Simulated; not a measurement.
## Field-gradient calculation, with input and output: GaN

The run: field-gradient calculation of GaN (4 atoms in the cell). Method and program: DFT, PBE, plane waves, PAW, no spin polarisation.

The structure derives from an entry of the Crystallography Open Database. Figures and captions count atoms from 1; the log counts them from 0 in places.

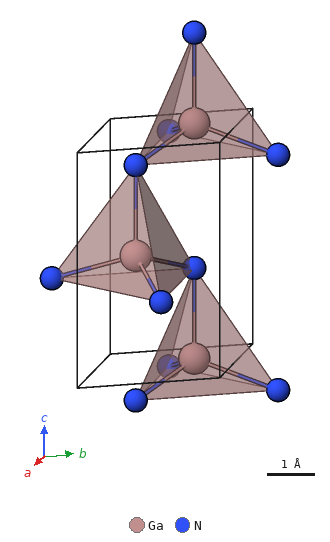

**Figure 1.** The structure (polyhedral view of the cell of the calculation, seen slightly off an axis; polyhedra are completed across the faces of the cell).

Input file
```yaml
crystal:
  lattice:
    - [3.18, 0.0, 0.0]
    - [-1.59, 2.753960784, 0.0]
    - [0.0, 0.0, 5.166]
  atoms:
    - { symbol: Ga, position: [0.3333333333, 0.6666666667, 0.0] }
    - { symbol: Ga, position: [0.6666666667, 0.3333333333, 0.5] }
    - { symbol: "N", position: [0.3333333333, 0.6666666667, 0.385] }
    - { symbol: "N", position: [0.6666666667, 0.3333333333, 0.885] }
kpoints:
  mp_grid: { grid: [11, 11, 6] }
scf:
  occupations: { method: fermi_dirac, width: 0.02 }
hamiltonian:
  xc: pbe
  pseudopotentials: { kind: paw }
output:
  forces: true
  stress: true
  populations: true
  efg:
    quadrupole_moments_barn: { Ga: 0.107, "N": 0.02044 }
    contact_densities: true
  write_density: true
  write_potential: true
  elf: true
  volumetric_format: npy
basis:
  xc_grid: 2
```

Run as:
```bash
dft run input.yaml --threads 1 --pin off --max-ram 3072MiB --backend cpu --events-out ev --progress --plain --runs-dir out
```

What the program printed
```
Engine: dft, x86_64-unknown-linux-gnu
Pseudopotentials: kind: paw
Pseudopotential: Ga, paw, valence charge 13, recommended cutoff 420 eV (normal), Ga.paw
Pseudopotential: N, paw, valence charge 5, recommended cutoff 420 eV (normal), N.paw
Functional definition: PBE
  parameter kappa = 0.804
  parameter beta = 0.06672455060314922
  exchange = pbe_x(kappa = kappa, mu = beta*pi^2/3)
  correlation = pbe_c(beta = beta)
Crystal: 4 atoms, lattice volume = 45.242 Å³
Basis set: ecut = 420 eV, 881 PW (Γ), exchange–correlation on 48×48×72 points (8 copies of the dense FFT grid, shifted against one another)
Bands: 22, of which v1, the nominal top of the filled ones, is band 18 counted from 1 (17 counted from 0)
Symmetry: 12 space group operations
Space group: P63mc (ITA 186), of the structure as read, at distance tolerance 3.6e-5 Å
k-points: 64 of 726 (time reversal used)
Non-local potential: Ga, projectors of the file, l = 0: 2, l = 1: 2, l = 2: 3, l = 3: 1
Non-local potential: N, projectors of the file, l = 0: 2, l = 1: 2, l = 2: 1
PAW form: soft (Blöchl's): semilocal exchange-correlation on the pseudo side does not see the compensation charge
PAW one-centre angular grid: Ga, 590 points (default); XC on 64 Gauss nodes
PAW one-centre angular grid: N, 110 points (default); XC on 64 Gauss nodes
Initial density: superposition of atomic densities (neutral atoms: chi_scale 0, normalization atom), corrected by the library's trained network
Initial wavefunctions: pseudopotential atomic-orbital guess
Functional: x = pbe(κ = 0.804, μ = 0.2195149727645171), c = pbe(β = 0.06672455060314922)
SCF iter   1: F=—  HF=-8335.778309 eV  |F-HF|=—  |Δ(HF+E_count)|=         —  Δρ=8.32e-4  dr2=1.56e-4  ethr=1.77e-3  ⟨swp⟩=5.3  Hψ=5879  notcnv=0
preconditioner: auto → Resta (q_TF=auto, 2.626 Å⁻¹)  ε∞=5.0  [insulator: Δε(μ)=1.925 eV  Ē_g=16.657 eV  σ=0.020 eV  W_gap=1.00  n_scr=22 (ndim 8)  ℏωp=33.1 eV  f_vac=0.010  D(μ)=0.00/eV (n_scr^D=0)  ε∞_Penn≈5.0]
SCF iter   2: F=—  HF=-8335.778952 eV  |F-HF|=—  |Δ(HF+E_count)|=   6.43e-4  Δρ=4.16e-4  dr2=3.10e-5  ethr=4.33e-7  ⟨swp⟩=2.3  Hψ=3189  notcnv=0
SCF iter   3: F=—  HF=-8335.779070 eV  |F-HF|=—  |Δ(HF+E_count)|=   1.18e-4  Δρ=1.91e-4  dr2=8.38e-6  ethr=8.62e-8  ⟨swp⟩=2.0  Hψ=2443  notcnv=0
SCF iter   4: F=—  HF=-8335.779096 eV  |F-HF|=—  |Δ(HF+E_count)|=   2.60e-5  Δρ=5.28e-5  dr2=1.02e-6  ethr=2.33e-8  ⟨swp⟩=2.0  Hψ=2529  notcnv=0
SCF iter   5: F=—  HF=-8335.779098 eV  |F-HF|=—  |Δ(HF+E_count)|=   2.17e-6  Δρ=1.86e-5  dr2=1.15e-7  ethr=2.84e-9  ⟨swp⟩=2.0  Hψ=2506  notcnv=0
SCF iter   6: F=-8335.779099 eV  HF=-8335.779099 eV  |F-HF|=1.68e-9  |Δ(HF+E_count)|=   2.68e-7  Δρ=5.37e-6  dr2=1.20e-8  ethr=2.78e-10  ⟨swp⟩=8.8  Hψ=9098  notcnv=0
SCF 1 converged in 6 iterations: F = -8335.779099 eV  dr2 = 1.20e-8
  greatest PAW one-centre occupation: 0.995 electrons in one spin orbital (limit 2), on the Ga atom at site 1 (counted from 0), in its partial waves of l = 2
SCF converged after 6 iterations
Free energy (F): -8335.779099 eV
Harris-Foulkes:  -8335.779099 eV  (|F-HF|=1.68e-9)
Internal energy: -8335.779099 eV  (E = F + TS)
E sigma→0 (E₀):  -8335.779099 eV
Fermi energy:    10.865189 eV
--- Per-component energies (eV) ---
  E_band       = -5.351978
  E_kinetic    = 495.457826
  E_local      = -3890.104211  (includes V_loc(G=0)·N_el)
  E_nonlocal   = 948.928511
  E_hartree    = 1791.972334
  E_xc         = -257.993983
  E_vxc        = -268.811102  (∫ρ·V_xc dr)
  E_paw        = -4240.774251  (= ΣΔE_a)
  E_vpaw       = -874.767537  (= ΣTr[D̂ρ^β])
  E_aug_tail   = 0.000023  (compensation charges beyond the density's cutoff)
  E_ewald      = -3183.265347
  E_smearing   = -0.000000  (= −TS)
  E_closure    = 0.000000  (closes the sum)
  Σ components = -8335.779099   (vs F -8335.779099, Δ=0.00e0)
--- Forces (eV/Å), atoms counted from 1 ---
  atom   1  Ga     0.00000000     0.00000000     0.44359308
  atom   2  Ga    -0.00000000    -0.00000000     0.44359308
  atom   3  N     -0.00000000     0.00000000    -0.44360700
  atom   4  N     -0.00000000    -0.00000000    -0.44360700
  max |Σ_I F_I| component: 2.78e-5 eV/Å
--- Stress (GPa, compression-positive) ---
        8.684080       0.000000      -0.000000
        0.000000       8.684080       0.000000
       -0.000000       0.000000       5.054496
  P = ⅓ Tr σ = 7.4742 GPa (74.742 kbar)
--- PAW observables at the nuclei: V_zz in 10²¹ V/m², potentials from the cell's mean, atoms counted from 1 ---
  atom   1  Ga V_zz =    +2.872766   η = 0.0000   by run symmetry: allowed   C_q = +7.4326 MHz
            electrostatic potential = -4134.786335 V   contact ρ = 187399.385916 e/Å³
  atom   2  Ga V_zz =    +2.872766   η = 0.0000   by run symmetry: allowed   C_q = +7.4326 MHz
            electrostatic potential = -4134.786335 V   contact ρ = 187399.385916 e/Å³
  atom   3  N  V_zz =    -0.170256   η = 0.0000   by run symmetry: allowed   C_q = -0.0841 MHz
            electrostatic potential = -518.236093 V   contact ρ = 1413.861981 e/Å³
  atom   4  N  V_zz =    -0.170256   η = 0.0000   by run symmetry: allowed   C_q = -0.0841 MHz
            electrostatic potential = -518.236093 V   contact ρ = 1413.861981 e/Å³
--- Band table (eV; the first three rows and the last of 64) ---
  k-point 0: bands = ["-6.2221", "-5.3117", "-3.6432", "-3.6432", "-3.6288", "-3.5847", "-3.5847", "-3.3761", "-3.3761", "-3.2786", "-3.2786", "-2.0168", "2.8709", "8.7896", "8.7896", "9.8000", "9.8000", "9.8985", "11.8296", "14.0650", "19.1333", "19.7756"]
  k-point 1: bands = ["-6.1421", "-5.3434", "-3.6420", "-3.6420", "-3.6053", "-3.5910", "-3.5910", "-3.3671", "-3.3671", "-3.2829", "-3.2829", "-2.2939", "3.3742", "8.8546", "8.8546", "9.0837", "9.7298", "9.7298", "12.5181", "14.1291", "18.9264", "19.8050"]
  k-point 2: bands = ["-5.9291", "-5.4547", "-3.6363", "-3.6363", "-3.6067", "-3.6067", "-3.5094", "-3.3446", "-3.3446", "-3.2962", "-3.2962", "-2.8326", "4.5833", "7.6476", "9.0335", "9.0335", "9.5390", "9.5390", "13.5134", "14.2480", "18.4884", "18.8678"]
  k-point 63: bands = ["-5.1137", "-5.1137", "-3.5196", "-3.5196", "-3.4923", "-3.4923", "-3.3579", "-3.3579", "-3.3225", "-3.3225", "-1.6042", "-1.6042", "3.5748", "3.5748", "5.6994", "5.6994", "8.4314", "8.4314", "16.0812", "16.0812", "17.5161", "17.5161"]
--- Löwdin populations: 4 sites ---
  site symbol       q [e]
     0     Ga     12.2227
     1     Ga     12.2227
     2      N      5.7401
     3      N      5.7401
  spilling = 0.002067 (of n_electrons = 36.000000)
```

File rho_z.tsv
```
# z_ang	rho[e/angstrom^3]
# format = dft-planar-average/11
# lattice	3.180000000	0.000000000	0.000000000
# lattice	-1.590000000	2.753960784	0.000000000
# lattice	0.000000000	0.000000000	5.166000000
# sites	4
# site	31	0.000000000	1.835973856	0.000000000
# site	31	1.590000000	0.917986928	2.583000000
# site	7	0.000000000	1.835973856	1.988910000
# site	7	1.590000000	0.917986928	4.571910000
0.000000	2.226186e0
0.143500	1.791466e0
0.287000	1.059568e0
0.430500	5.381117e-1
0.574000	2.965023e-1
0.717500	2.013040e-1
0.861000	1.666988e-1
1.004500	1.657436e-1
1.148000	1.918162e-1
1.291500	2.469104e-1
1.435000	3.361028e-1
1.578500	4.600269e-1
1.722000	5.975156e-1
1.865500	7.231437e-1
2.009000	8.466086e-1
2.152500	1.042924e0
2.296000	1.440530e0
2.439500	1.991899e0
2.583000	2.226186e0
2.726500	1.791466e0
2.870000	1.059568e0
3.013500	5.381117e-1
3.157000	2.965023e-1
3.300500	2.013040e-1
3.444000	1.666988e-1
3.587500	1.657436e-1
3.731000	1.918162e-1
3.874500	2.469104e-1
4.018000	3.361028e-1
4.161500	4.600269e-1
4.305000	5.975156e-1
4.448500	7.231437e-1
4.592000	8.466086e-1
4.735500	1.042924e0
4.879000	1.440530e0
5.022500	1.991899e0
```

File v_z.tsv
```
# z_ang	v_es[eV]	v_tot[eV]
# format = dft-planar-average/11
# xc	pbe
# density_cutoff_ev	1680
# datasets	Ga=:simpson_from_first_knot:soft	N=:simpson_from_first_knot:soft
# lattice	3.180000000	0.000000000	0.000000000
# lattice	-1.590000000	2.753960784	0.000000000
# lattice	0.000000000	0.000000000	5.166000000
# sites	4
# site	31	0.000000000	1.835973856	0.000000000
# site	31	1.590000000	0.917986928	2.583000000
# site	7	0.000000000	1.835973856	1.988910000
# site	7	1.590000000	0.917986928	4.571910000
0.000000	2.355577e0	-1.080348e1
0.143500	3.571817e0	-8.832295e0
0.287000	4.408661e0	-7.081601e0
0.430500	5.405400e0	-5.025625e0
0.574000	6.756415e0	-2.568955e0
0.717500	8.439182e0	1.091426e-2
0.861000	1.017263e1	2.032022e0
1.004500	1.140631e1	3.207634e0
1.148000	1.192424e1	3.564061e0
1.291500	1.159849e1	2.649037e0
1.435000	1.001805e1	1.888625e-1
1.578500	7.375410e0	-3.409918e0
1.722000	4.126544e0	-7.579187e0
1.865500	1.053313e0	-1.146107e1
2.009000	-9.465433e-1	-1.413953e1
2.152500	-1.504685e0	-1.517659e1
2.296000	-7.742733e-1	-1.461713e1
2.439500	7.237956e-1	-1.293931e1
2.583000	2.355577e0	-1.080348e1
2.726500	3.571817e0	-8.832295e0
2.870000	4.408661e0	-7.081601e0
3.013500	5.405400e0	-5.025625e0
3.157000	6.756415e0	-2.568955e0
3.300500	8.439182e0	1.091426e-2
3.444000	1.017263e1	2.032022e0
3.587500	1.140631e1	3.207634e0
3.731000	1.192424e1	3.564061e0
3.874500	1.159849e1	2.649037e0
4.018000	1.001805e1	1.888625e-1
4.161500	7.375410e0	-3.409918e0
4.305000	4.126544e0	-7.579187e0
4.448500	1.053313e0	-1.146107e1
4.592000	-9.465433e-1	-1.413953e1
4.735500	-1.504685e0	-1.517659e1
4.879000	-7.742733e-1	-1.461713e1
5.022500	7.237956e-1	-1.293931e1
```

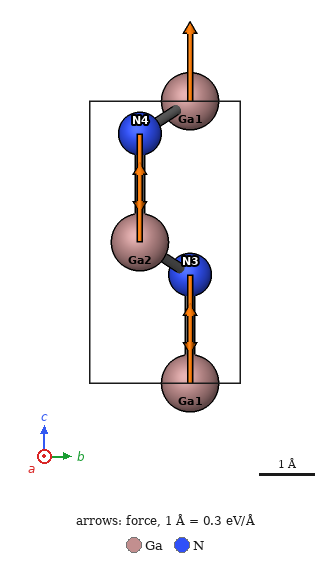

**Figure 2.** Forces on the atoms as orange arrows (ball-and-stick view of the cell of the calculation, along the a axis; atoms are numbered from 1 in the order of the input). The largest act on N3, N4 (0.44 eV/Å); Ga1, Ga2 (0.44 eV/Å). The geometry is not a stationary point of this energy.

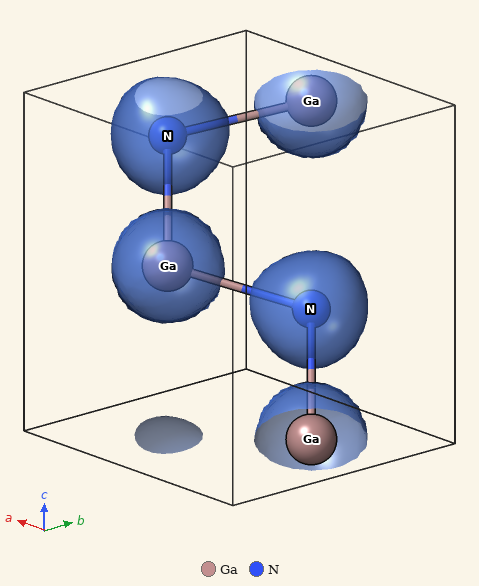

**Figure 3.** Isosurface of the valence pseudo-density at 1 e/Å³ (blue), seen at an oblique angle. Sticks mark near contacts. The outline is the cell set on symmetry axes. At this value the density breaks into separate islands; it holds about 70 % of the electrons treated as valence (semicore included). It is pinched off along the Ga–N (1.93 Å) and Ga–N (1.99 Å) contacts. On the grid the lowest density along these lines, outside the cores, is 0.75 e/Å³ (Ga–N, 1.93 Å) and 0.67 e/Å³ (Ga–N, 1.99 Å). Core electrons are frozen (PAW), so the fields are smoothed inside the atomic spheres.

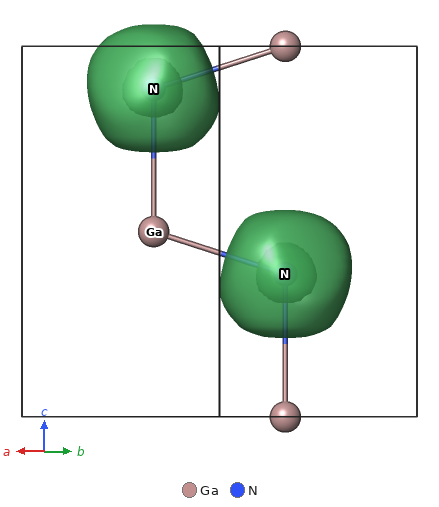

**Figure 4.** Isosurface of the electron localisation function at 0.65 (green), seen along [110]. Core shells and regions of very low density are left out. Sticks mark near contacts. The outline is the cell set on symmetry axes. Profiles from the grid: Ga–N (1.93 Å): the ELF is about 0.50 at the midpoint. Ga–N (1.99 Å): the ELF is about 0.45 at the midpoint.

Results in brief

```tsv
quantity	value
outcome	converged
space group (tolerance 0.01 Å)	P6₃mc (186)
electrons treated	36
free energy	−8335.7791 eV
Fermi energy	10.865 eV
gap on the k-point mesh	1.93 eV
pressure	7.47 GPa
field gradient V_zz (10²¹ V/m²)	Ga 2.87, Ga 2.87, N −0.17, N −0.17
largest force (length of the vector)	0.444 eV/Å
hardware	1 thread of Intel Xeon (Sapphire Rapids), 64 GiB of memory available, shared host
wall time	6.5 s
peak memory	0.45 GiB
```

Settings chosen away from the usual ones: basis.xc_grid = 2. The cell is under a pressure of 7.5 GPa at this level, so it is not at its equilibrium volume.
